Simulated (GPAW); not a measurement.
**Dielectric function and optical constants of GeSe2**

Aim: the dielectric function of GeSe2, and the optical constants that follow from it.

Calculated with GPAW 26.7.0; DFT, PBE, plane-wave PAW (GPAW data sets), scalar-relativistic, RPA, optical limit.

### 1. Set-up

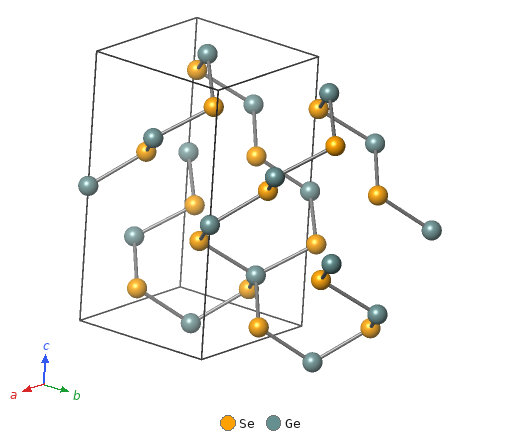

The cell as given, from a free direction (selenium orange, germanium teal). 1×2×1 cells are drawn. This picture shows the conventional cell, with its axes. Some periodic images of atoms are drawn too.

### 2. Ground state

The self-consistent density comes first; it also tells whether there is a gap, which decides the occupations and the need for a Drude term.

This step: DFT, PBE, plane-wave PAW (GPAW data sets), scalar-relativistic, ground state (GPAW 26.7.0).

File gs.py:

```python
from ase import Atoms
from ase.dft.bandgap import bandgap
from gpaw import GPAW, PW, FermiDirac

atoms = Atoms(['Se', 'Se', 'Se', 'Se', 'Ge', 'Ge'],
              cell=[[-2.75365000, 2.75365000, 4.96870000],
                    [2.75365000, -2.75365000, 4.96870000],
                    [2.75365000, 2.75365000, -4.96870000]],
              scaled_positions=[[0.63800000, 0.61180000, 0.50620000],
                                [0.86820000, 0.36200000, 0.97380000],
                                [0.10560000, 0.13180000, 0.49380000],
                                [0.38820000, 0.89440000, 0.02620000],
                                [0.25000000, 0.75000000, 0.50000000],
                                [0.50000000, 0.50000000, 0.00000000]],
              pbc=[True, True, True])
atoms.calc = GPAW(mode=PW(500), xc='PBE', kpts={'size': (6, 6, 6), 'gamma': True},
                  occupations=FermiDirac(0.05), maxiter=150, txt='gs.txt')
print('energy (eV)', atoms.get_potential_energy())
print('Fermi level (eV)', atoms.calc.get_fermi_level())
print('valence electrons', atoms.calc.get_number_of_electrons())
print('gap (eV)', bandgap(atoms.calc, output=None)[0])
print('direct gap (eV)', bandgap(atoms.calc, direct=True, output=None)[0])
atoms.calc.write('gs.gpw')
```

Started as:

```
$ OMP_NUM_THREADS=1 python gs.py
```

Numbers of over 12 decimals in the logs are rounded to 6 here.

Log:

```text
__  _  _
 | _ |_)|_||  |
 |__||  | ||/\| - 26.7.0

Versions:
  Python: 3.12.14
  ASE:    3.29.0
  Numpy:  2.5.5
  Scipy:  1.18.1
  Libxc:  7.0.0

Input parameters:
  mode=PW(ecut=500.0),
  kpts=MonkhorstPack(size=(6, 6, 6), gamma=True),
  maxiter=150,
  occupations=Occupations(name='fermi-dirac', width=0.05, fixmagmom=False),
  xc=XC(name='PBE')

Diagonalizing LCAO Hamiltonian
Converting LCAO to pw mode

           Se
        Ge  Se

              Se
               Ge

             Se

Atoms  # Å, Bohr magnetons
|   | symbol |        x |         y |         z |    initial magnetic moments |
| 0 |     Se | 1.321752 |  1.466043 |  3.694725 | ( 0.0000,  0.0000,  0.0000) |
| 1 |     Se | 1.287607 |  4.075402 |  1.273975 | ( 0.0000,  0.0000,  0.0000) |
| 2 |     Se | 1.431898 |  1.287607 | -1.273975 | ( 0.0000,  0.0000,  0.0000) |
| 3 |     Se | 1.466043 | -1.321752 |  6.242675 | ( 0.0000,  0.0000,  0.0000) |
| 4 |     Ge | 2.753650 |  0.000000 |  2.484350 | ( 0.0000,  0.0000,  0.0000) |
| 5 |     Ge | 0.000000 |  0.000000 |  4.968700 | ( 0.0000,  0.0000,  0.0000) |

Unit cell  # Å
| periodic |         x |         y |         z |  lengths |     angles |
|      yes | -2.753650 |  2.753650 |  4.968700 | 6.312936 | 128.277707 |
|      yes |  2.753650 | -2.753650 |  4.968700 | 6.312936 | 128.277707 |
|      yes |  2.753650 |  2.753650 | -4.968700 | 6.312936 |  76.175584 |

Number of symmetries: 4
Symmetry operations  # r_c * U_cc + t_c -> r_c
|   | kind |            matrix            |
| 0 |  E   |  1, 0, 0,  0, 1, 0,  0, 0, 1 |
| 1 |  C2  |  0, 1, 0,  1, 0, 0, -1,-1,-1 |
| 2 |  S4  |  0, 0, 1, -1,-1,-1,  0, 1, 0 |
| 3 |  S4  | -1,-1,-1,  0, 0, 1,  1, 0, 0 |

BZ-sampling:
  Number of BZ points: 216
  Number of IBZ points: 36

  Monkhorst-Pack size: [6, 6, 6]
  Monkhorst-Pack shift: [0.083333, 0.083333, 0.083333]

K-points  # in reciprocal-cell coordinates
|     |                                coordinates |     weight |
|   0 | (  0.00000000,   0.00000000,   0.00000000) | 0.00462963 |
|   1 | (  0.16666667,  -0.16666667,   0.00000000) | 0.01851852 |
|   2 | (  0.16666667,  -0.16666667,   0.16666667) | 0.01851852 |
|   3 | (  0.16666667,   0.00000000,   0.00000000) | 0.03703704 |
|   4 | (  0.16666667,   0.16666667,  -0.16666667) | 0.00925926 |
|   5 | (  0.33333333,  -0.33333333,  -0.16666667) | 0.01851852 |
|   6 | (  0.33333333,  -0.33333333,   0.00000000) | 0.01851852 |
|   7 | (  0.33333333,  -0.33333333,   0.16666667) | 0.01851852 |
|   8 | (  0.33333333,  -0.33333333,   0.33333333) | 0.01851852 |
|   9 | (  0.33333333,  -0.16666667,  -0.16666667) | 0.03703704 |
| ... |                                            |            |
|  35 | (  0.50000000,   0.50000000,   0.50000000) | 0.00462963 |

Plane wave coefficients: 3838
Cutoff: 500.0 eV

Spin-components: 1 (collinear spins)
Bands:           24
Projectors:      30
Spin-degeneracy: 2
Datatype:        complex128

Parallelization:
  kpt:    1
  domain: 1
  band:   1

Density:
  Valence electrons: 32.0
  Components: 1
  Grid points: [35 35 35]
  Charge: 0.0  # |e|

Potential:
  Grid points: [35 35 35]

species:
  Se:
    name:    Selenium
    id:
    Z:       34.0
    valence: 6
    core:    28
    charge:  0.0  # [|e|]
    compensation charges:
      type: gauss
      rc: 0.27  # [Å]
      lmax: 2
    cutoffs:
      filter: 1.77  # [Å]
      core: 2.67  # [Å]
    projectors
    | kind |    occ | energy [eV] | rcut [Å] |
    |   4s |  2.000 |     -17.277 |    0.847 |
    |   4p |  4.000 |      -6.512 |    1.005 |
    |    s |        |       9.935 |    0.847 |
    |    p |        |      20.699 |    1.005 |
    |    d |        |       0.000 |    0.847 |

    Using partial waves for Se as LCAO basis

  Ge:
    name:    Germanium
    id:
    Z:       32.0
    valence: 4
    core:    28
    charge:  0.0  # [|e|]
    compensation charges:
      type: gauss
      rc: 0.32  # [Å]
      lmax: 2
    cutoffs:
      filter: 1.77  # [Å]
      core: 3.42  # [Å]
    projectors
    | kind |    occ | energy [eV] | rcut [Å] |
    |   4s |  2.000 |     -11.726 |    1.005 |
    |   4p |  2.000 |      -3.896 |    1.005 |
    |    s |        |      15.485 |    1.005 |
    |    p |        |      23.315 |    1.005 |
    |    d |        |       0.000 |    1.005 |

    Using partial waves for Ge as LCAO basis

Reference energy: -378609.404227  # eV

eigensolver:
  PPCG
  Converge bands: occupied
  niter=2

density mixing:
  MSR1-Mixer
  Pratt-step length: 0.05
  Maximum mixing coefficient: 0.75
  Old densities: 10
  SVD Regularization: 0.005
  Good broyden scale: 1.0
  Trust region scale: 1.0
  Backstep threshold: 4.0
  History deletion threshold: 6.0
  Fourier metric: weight=20.0, sigma=0.015

occupation numbers:
  Fermi-Dirac:
    width: 0.0500  # eV

poisson solver:
  ecut: 4000.0  # eV

xc functional:
  name: PBE with 2 nearest neighbor stencil

convergence criteria:
- Maximum [total energy] change in last 3 cyles: 0.0005 eV / valence electron
- Maximum integral of absolute [dens]ity change: 0.0001 electrons / valence electron
- Maximum integral of absolute [eigenst]ate change: 4e-08 eV^2 / valence electron
maximum number of iterations: 150

SCF iterations
|iter     |      energy | eigst |  dens |
|iter:   1||  -24.652089 | -0.34 |       |
|iter:   2||  -24.581600 | -2.25 | -1.00 |
|iter:   3||  -24.288549 | -2.22 | -1.03 |
|iter:   4||  -24.278650 | -3.02 | -1.60 |
|iter:   5||  -24.279428c| -4.32 | -2.39 |
|iter:   6||  -24.279505c| -5.19 | -2.82 |
|iter:   7||  -24.279527c| -6.02 | -3.23 |
|iter:   8||  -24.279527c| -6.99 | -3.79 |
|iter:   9||  -24.279527c| -8.09c| -4.40c|

Converged in 9 steps
SCF loop duration: 70.094 s (7.788 s/step)
Energy contributions relative to reference atoms: (reference = -378609.404227)

Energy contributions:
  Kinetic:          62.623535
  Coulomb:         -57.872032
  Zero:             -0.096556
  External:          0.000000
  Xc:              -28.934473
  Entropy:          -0.000000
  Spinorbit:         0.000000
  ----------------------------
  Free energy:     -24.279527
  Extrapolated:    -24.279527

dipole moment: (-5.371010, -12.535894, 16.156418)  # |e|*Ang

Fermi level: 5.226
Eigenvalues  # (at kpt = [0.000, 0.000, 0.000])
| band index |      eig [eV] | occ [0-2] |
|          0 |        -9.964 |     2.000 |
|        ... |               |           |
|          8 |         0.567 |     2.000 |
|          9 |         0.814 |     2.000 |
|         10 |         1.952 |     2.000 |
|         11 |         2.417 |     2.000 |
|         12 |         2.417 |     2.000 |
|         13 |         4.429 |     2.000 |
|         14 |         4.429 |     2.000 |
|         15 |         4.667 |     2.000 |
|         16 |         6.114 |     0.000 |
|         17 |         6.679 |     0.000 |
|         18 |         6.705 |     0.000 |
|         19 |         8.866 |     0.000 |
|         20 |         8.866 |     0.000 |
|         21 |         9.143 |     0.000 |
|         22 |        10.800 |     0.000 |
|         23 |        10.800 |     0.000 |

Gap: 1.079 eV
Transition (v -> c):
  (s=0, k=0, n=15, [0.00, 0.00, 0.00]) -> (s=0, k=35, n=16, [0.50, 0.50, 0.50])
Direct/indirect transitions are different
Direct gap: 1.447 eV
Transition at: (s=0, k=0, n=15, [0.00, 0.00, 0.00])

--- standard output ---
energy (eV) -24.279527
Fermi level (eV) 5.226065
valence electrons 32.0
gap (eV) 1.079043
direct gap (eV) 1.447100
```

The job ended after 73 s (1 thread of Arm Neoverse V2, shared host; peak memory 0.27 GiB).

Numbers from this step:

```
energy                 : -24.28 eV
Fermi energy           : 5.226 eV
gap on the k-mesh      : 1.079 eV
direct gap on the mesh : 1.447 eV
electrons              : 32
```

There is a gap, 1.08 eV on this mesh (points off the mesh can give less), so no carriers' term is needed.

### 3. Bands for the response

The response needs many more empty bands than the density does.

This step: DFT, PBE, plane-wave PAW (GPAW data sets), scalar-relativistic, bands at fixed density (GPAW 26.7.0).

File nscf.py:

```python
from ase.dft.bandgap import bandgap
from gpaw import GPAW, FermiDirac

calc = GPAW('gs.gpw').fixed_density(kpts={'size': (8, 8, 8), 'gamma': True}, nbands=71, convergence={'bands': 65},
                                    occupations=FermiDirac(0.001), txt='nscf.txt')
print('gap (eV)', bandgap(calc, output=None)[0])
print('direct gap (eV)', bandgap(calc, direct=True, output=None)[0])
print('top band over the Fermi level (eV)', min(calc.get_eigenvalues(kpt=k)[64] for k in range(len(calc.get_ibz_k_points()))) - calc.get_fermi_level())
calc.write('full.gpw', mode='all')
```

Started as:

```
$ OMP_NUM_THREADS=1 python nscf.py
```

Log:

```text
Diagonalizing LCAO Hamiltonian
Converting LCAO to pw mode
convergence criteria:
- Maximum integral of absolute [eigenst]ate change: 4e-08 eV^2 / valence electron
maximum number of iterations: 150

SCF iterations
|iter     |      energy | eigst |  dens |
|iter:   1||             | +3.58 |       |
|iter:   2||             | +2.33 |       |
|iter:   3||             | +1.27 |       |
|iter:   4||             | +0.16 |       |
|iter:   5||             | -0.61 |       |
|iter:   6||             | -1.19 |       |
|iter:   7||             | -1.69 |       |
|iter:   8||             | -2.15 |       |
|iter:   9||             | -2.60 |       |
|iter:  10||             | -3.04 |       |
|iter:  11||             | -3.45 |       |
|iter:  12||             | -3.88 |       |
|iter:  13||             | -4.29 |       |
|iter:  14||             | -4.70 |       |
|iter:  15||             | -5.09 |       |
|iter:  16||             | -5.54 |       |
|iter:  17||             | -5.94 |       |
|iter:  18||             | -6.40 |       |
|iter:  19||             | -6.80 |       |
|iter:  20||             | -7.19 |       |
|iter:  21||             | -7.52c|       |
SCF steps: 21
  __  _  _
 | _ |_)|_||  |
 |__||  | ||/\| - 26.7.0

Versions:
  Python: 3.12.14
  ASE:    3.29.0
  Numpy:  2.5.5
  Scipy:  1.18.1
  Libxc:  7.0.0

Input parameters:
  mode=PW(ecut=500.0),
  convergence={'bands': 65},
  gpts=array([35, 35, 35]),
  kpts=MonkhorstPack(size=(8, 8, 8), gamma=True),
  maxiter=150,
  nbands=71,
  occupations=Occupations(name='fermi-dirac', width=0.001, fixmagmom=False),
  parallel={},
  xc=XC(name='PBE')

--- standard output ---
gap (eV) 1.079043
direct gap (eV) 1.447100
top band over the Fermi level (eV) 21.375306
```

Elapsed: 16 min, on 1 thread; peak memory 0.62 GiB.

### 4. Dielectric function, RPA

Local fields let the induced charge screen the field inside the cell, which as a rule lowers ε, most along directions where the density is uneven.

This step: DFT, PBE, plane-wave PAW (GPAW data sets), scalar-relativistic, RPA, optical limit (GPAW 26.7.0).

File df.py:

```python
from gpaw.response.df import DielectricFunction

df = DielectricFunction('full.gpw', frequencies={'type': 'nonlinear', 'domega0': 0.03, 'omega2': 8},
                        ecut=50,
                        eta=0.15,
                        nbands=65,
                        txt='df.txt')
for direction in ['x', 'z']:
    df.get_dielectric_function(xc='RPA', direction=direction, filename=f'df_{direction}.csv')
```

Started as:

```
$ OMP_NUM_THREADS=1 python df.py
```

Log:

```text
Using integrator: PointIntegrator
NonLinearFrequencyDescriptor(from 0.000 to 38.575 eV, 430 points)
Nonperiodic BCs:  [False False False]
Using integrator: PointIntegrator
NonLinearFrequencyDescriptor(from 0.000 to 38.575 eV, 430 points)
Nonperiodic BCs:  [False False False]

Calculating chi0 body with:
    Ground state adapter containing:
    Number of spins: 1
    Number of kpoints: 512
    Number of irreducible kpoints: 78
    Number of completely occupied states: 16
    Number of partially occupied states: 16

    Linear response parametrization:
    q_c: [0.0, 0.0, 0.0]
    Number of frequency points: 430
    Planewave cutoff: 50.0
    Number of bands: 65
    Number of planewaves: 129
    Broadening (eta): 0.15

Integrating chi0 body.

Symmetries of q_c:
    Direct symmetries (Uq -> q): 4
    Indirect symmetries (TUq -> q): 4
In total 8 allowed symmetries.

78 groups of equivalent kpoints. 84.765625% reduction.

Integral kind: spectral function

Calculating chi0 optical extensions with:
    Ground state adapter containing:
    Number of spins: 1
    Number of kpoints: 512
    Number of irreducible kpoints: 78
    Number of completely occupied states: 16
    Number of partially occupied states: 16

    Linear response parametrization:
    Number of frequency points: 430
    Planewave cutoff: 50.0
    Number of bands: 65
    Number of planewaves: 129
    Broadening (eta): 0.15
Integrating chi0 head and wings.

Symmetries of q_c:
    Direct symmetries (Uq -> q): 4
    Indirect symmetries (TUq -> q): 4
In total 8 allowed symmetries.

78 groups of equivalent kpoints. 84.765625% reduction.

Integral kind: spectral function wings
```

Run time: 1.8 min. Hardware: 1 thread; peak memory 0.62 GiB.

Read-outs, printed or worked out from the files:

| Item | Value |
| --- | --- |
| electronic dielectric constant ε∞, mean over x, y and z (by symmetry where fewer were run) | 8.460 |
| main peak of Im epsilon, first axis | 4.881 eV |

Some rows of df_x.csv (energy; Re and Im without local fields; Re and Im with them):

```text
0.000000, 10.030042, 0.000000, 8.145884, 0.000000
0.460735, 10.186531, 0.106662, 8.268570, 0.083714
0.943989, 10.761824, 0.275778, 8.721057, 0.217549
1.451455, 12.259994, 0.813501, 9.907806, 0.648572
1.984998, 14.161605, 4.790316, 11.466833, 3.825231
2.546682, 10.230243, 8.239620, 8.200191, 6.964334
3.138794, 8.561133, 6.647262, 6.099088, 5.373693
3.763875, 9.586215, 7.318105, 6.499679, 4.810004
4.424758, 8.122292, 12.285193, 6.637351, 7.574033
5.124608, 1.364637, 12.466161, 2.666137, 8.138353
5.866977, -0.763658, 9.174481, 1.293274, 6.921866
6.655862, -1.944406, 6.918834, 0.184302, 5.692399
7.495775, -1.581799, 5.110289, -0.027072, 4.727577
8.391833, -1.412997, 4.736741, -0.084751, 4.237295
9.349861, -2.391557, 3.369532, -1.024734, 3.765588
10.376517, -1.789072, 2.136407, -1.181407, 2.464628
11.479449, -1.514474, 1.537658, -1.117591, 1.862999
12.667487, -1.036239, 1.068454, -0.728717, 1.323759
13.950874, -0.620517, 0.778841, -0.482746, 0.942906
```

The Im ε has structure finer than the step of the table below, so its rows give means over 1 eV, whole bins alone (the curve runs from 0 to 15.0 eV). Peaks (eV: height): E ∥ x 2.5: 6.96, 4.9: 8.64; E ∥ z 2.4: 7.85, 4.5: 9.96.

Values under the direct gap are tails of Lorentzian lines. Im ε against photon energy; means over each step:

| photon energy (eV) | E ∥ x | E ∥ z |
| --- | --- | --- |
| 1 | 0.292 | 0.542 |
| 2 | 3.85 | 5.69 |
| 3 | 5.91 | 6.68 |
| 4 | 5.86 | 7.93 |
| 5 | 8.18 | 8.54 |
| 6 | 6.73 | 5.29 |
| 7 | 5.22 | 4.60 |
| 8 | 4.39 | 3.21 |
| 9 | 4.05 | 3.35 |
| 10 | 3.00 | 2.94 |
| 11 | 2.21 | 1.92 |
| 12 | 1.57 | 1.45 |
| 13 | 1.21 | 1.31 |
| 14 | 0.914 | 0.966 |

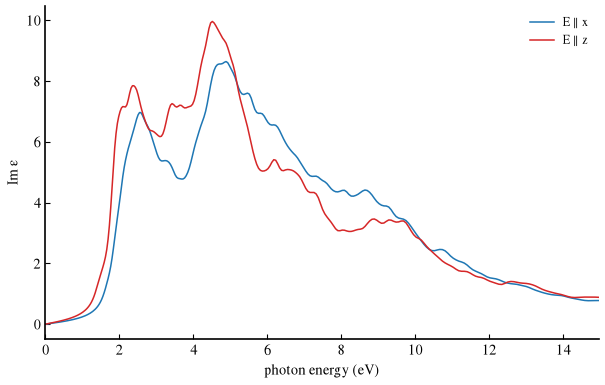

Im ε, plotted against photon energy.

The Re ε by photon energy:

| photon energy (eV) | E ∥ x | E ∥ z |
| --- | --- | --- |
| 0 | 8.15 | 9.09 |
| 1 | 8.80 | 10.1 |
| 2 | 11.4 | 11.5 |
| 3 | 6.02 | 6.75 |
| 4 | 7.07 | 6.01 |
| 5 | 3.22 | 0.728 |
| 6 | 1.05 | 0.499 |
| 7 | -0.0206 | -0.495 |
| 8 | -0.00562 | -0.182 |
| 9 | -0.769 | -0.103 |
| 10 | -1.36 | -0.946 |
| 11 | -1.15 | -0.877 |
| 12 | -0.919 | -0.592 |
| 13 | -0.708 | -0.401 |
| 14 | -0.480 | -0.326 |

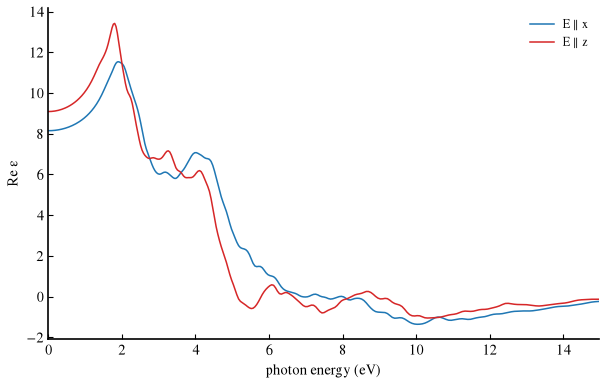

Re ε, plotted against photon energy.

The Im ε, E ∥ x has structure finer than the step of the table below, so its rows give means over 1 eV, whole bins alone (the curve runs from 0 to 15.0 eV). Peaks (eV: height): without local fields 4.7: 13.4; with local fields 2.5: 6.96, 4.9: 8.64.

Values under the direct gap are tails of Lorentzian lines. The Im ε, E ∥ x by photon energy; means over each step:

| photon energy (eV) | without local fields | with local fields |
| --- | --- | --- |
| 1 | 0.368 | 0.292 |
| 2 | 4.74 | 3.85 |
| 3 | 7.19 | 5.91 |
| 4 | 9.25 | 5.86 |
| 5 | 12.5 | 8.18 |
| 6 | 8.93 | 6.73 |
| 7 | 6.00 | 5.22 |
| 8 | 4.80 | 4.39 |
| 9 | 3.99 | 4.05 |
| 10 | 2.53 | 3.00 |
| 11 | 1.83 | 2.21 |
| 12 | 1.28 | 1.57 |
| 13 | 0.955 | 1.21 |
| 14 | 0.766 | 0.914 |

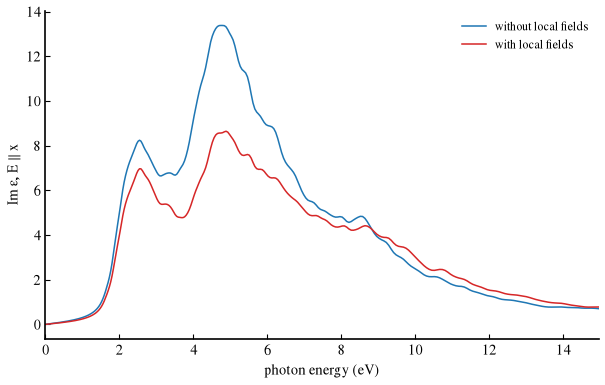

Im ε, E ∥ x against photon energy.

Values under the direct gap are tails of Lorentzian lines. The loss function −Im 1/ε at q → 0 by energy loss; read off at these points:

| energy loss (eV) | E ∥ x | E ∥ z |
| --- | --- | --- |
| 0 | 0 | 0 |
| 1 | 0.00311 | 0.00380 |
| 2 | 0.0270 | 0.0386 |
| 3 | 0.0829 | 0.0739 |
| 4 | 0.0690 | 0.0816 |
| 5 | 0.103 | 0.113 |
| 6 | 0.146 | 0.194 |
| 7 | 0.196 | 0.216 |
| 8 | 0.228 | 0.323 |
| 9 | 0.242 | 0.295 |
| 10 | 0.276 | 0.312 |
| 11 | 0.357 | 0.435 |
| 12 | 0.480 | 0.599 |
| 13 | 0.608 | 0.684 |
| 14 | 0.849 | 0.936 |

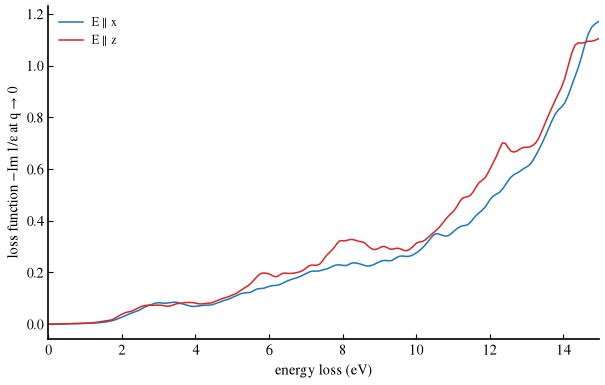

Loss function −Im 1/ε at q → 0, plotted against energy loss.

Refractive index n and extinction k against photon energy:

| photon energy (eV) | n, E ∥ x | k, E ∥ x | n, E ∥ z | k, E ∥ z |
| --- | --- | --- | --- | --- |
| 0 | 2.85 | 0 | 3.01 | 0 |
| 2 | 3.43 | 0.578 | 3.52 | 0.980 |
| 4 | 2.84 | 0.996 | 2.78 | 1.31 |
| 6 | 1.98 | 1.69 | 1.68 | 1.52 |
| 8 | 1.48 | 1.48 | 1.21 | 1.28 |
| 10 | 0.987 | 1.53 | 1.02 | 1.41 |
| 12 | 0.659 | 1.16 | 0.689 | 1.03 |
| 14 | 0.532 | 0.874 | 0.585 | 0.818 |

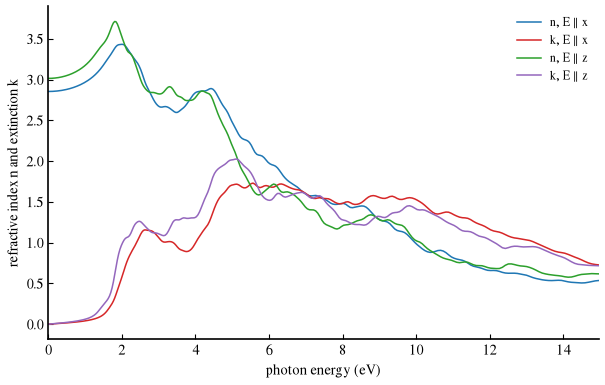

Refractive index n and extinction k, plotted against photon energy.

At chosen wavelengths:

```
wavelength (nm)   n x    k x  R (%) x   1/α x   n z    k z  R (%) z   1/α z
           1064  3.02  0.055     25.2  1.6 µm  3.25  0.088     28.0  959 nm
            800  3.21  0.139     27.7  457 nm  3.47  0.267     30.8  239 nm
            450  2.85  1.149     29.4   31 nm  2.85  1.145     29.3   31 nm
            405  2.66  1.030     26.4   31 nm  2.83  1.097     28.6   29 nm
            365  2.61  0.999     25.6   29 nm  2.87  1.257     30.7   23 nm
            308  2.85  1.017     28.1   24 nm  2.79  1.318     30.7   19 nm
            193  1.80  1.706     33.0  9.0 nm  1.62  1.561     30.3  9.8 nm
```

Below the direct gap, k and the depth come from the tails of the Lorentzian lines, not from transitions.

Rows near the edge hang on the gap, which this functional as a rule makes too small, and phonon-assisted absorption is left out.

### 5. Results

```
electronic dielectric constant ε∞, mean over x, y and z (by symmetry where fewer were run) (RPA) : 8.46
main peak of Im epsilon, first axis                                                              : 4.88 eV
```

**Reading.** At this level (PBE, RPA) GeSe2 has a mean ε∞ = 8.46 and n = 2.92 at 1550 nm (E ∥ x), and Im ε peaks at 4.9 eV (E ∥ x). On the mesh the gap is 1.08 eV and the least direct gap 1.45 eV, so on this mesh the band edges lie at different points. Local fields change the static value along x from 10.03 to 8.15 (-19 %). Distinct maxima of Im ε, read by a parabola through the highest points, lie at 2.56 eV (7.0) and 4.88 eV (8.6) for E ∥ x. The static values by axis are 8.15 (x), 9.09 (z). Excitons and phonon-assisted transitions are missing; PBE gaps are as a rule too small, which pulls the onset down and ε∞ up. The sum runs over mesh points, so small or evenly spaced maxima can still be ripples of the mesh. Besides steps told in other documents, this task had 1 run with a known fault of program or setting; those not told in a step above aren't shown.

[Machine, clock and banner lines and Python warnings are left out of the logs.]

[Logs are printed without paths, hosts, clocks, repeated set-up lines and the standing remarks that a program may print on its own settings, such as how far it seeks lower states.]

[Hosts, paths, dates, database ids (printed as entryN), source tags and the programs' standing remarks are cut or masked in the printed files.]
